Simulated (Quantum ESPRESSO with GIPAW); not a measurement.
# NaHF₂: ¹⁹F shift tensor and powder pattern

NaHF₂ (space group R3̄m, No. 166). The magnetic shielding tensors come from a GIPAW calculation (PBE, Quantum ESPRESSO), with the atoms as given. The plot shows what the F site would give in a powder that doesn't spin, from the shielding tensor alone; couplings to other nuclei are left out, and 2.1 ppm of broadening is added. No reference line is used, so all values count from the isotropic shift.

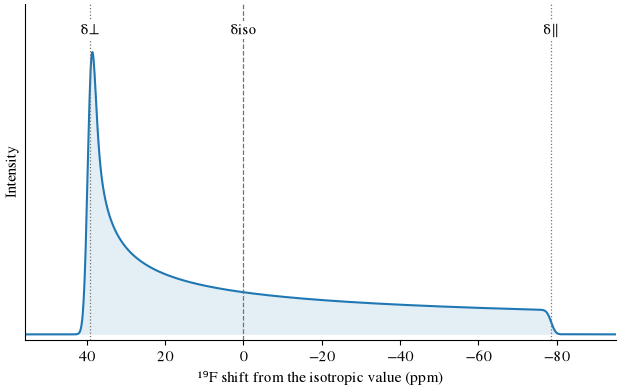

Each F atom has one H and three Na at 1.13 to 2.32 Å. Two of the three principal shifts coincide, so the pattern has one high edge at δ⊥ = 39.3 ppm, where the field lies across the unique axis, and runs out at δ∥ = −78.6 ppm, where it lies along it. Far more crystallites have the axis across the field than along it, which is why the edge at δ⊥ is the high one. The span is 117.9 ppm. Fast spinning at the magic angle would gather all this into one line at zero, the mean of the three. The most shielded direction (δ₃₃) points along the short bond to H.

Wall times in the study that this comes from, which may hold more runs than are used here (PBE+D3(BJ), NaHF2, 4 atoms, k-mesh 6×6×6, cutoff 75 Ry), all on 2 MPI ranks of Intel Xeon Platinum 8259CL at 2.50GHz (Skylake/Cascade Lake), shared host:

| program | run | wall time |
| --- | --- | --- |
| Quantum ESPRESSO's pw.x | SCF | 34 s |
| Quantum ESPRESSO's gipaw.x | NMR shieldings | 9 min |

Each time is that of one step. Some steps read the files of earlier runs, which need not all be listed here.

[This study's Quantum ESPRESSO runs used a patched development version (8.0dev).]
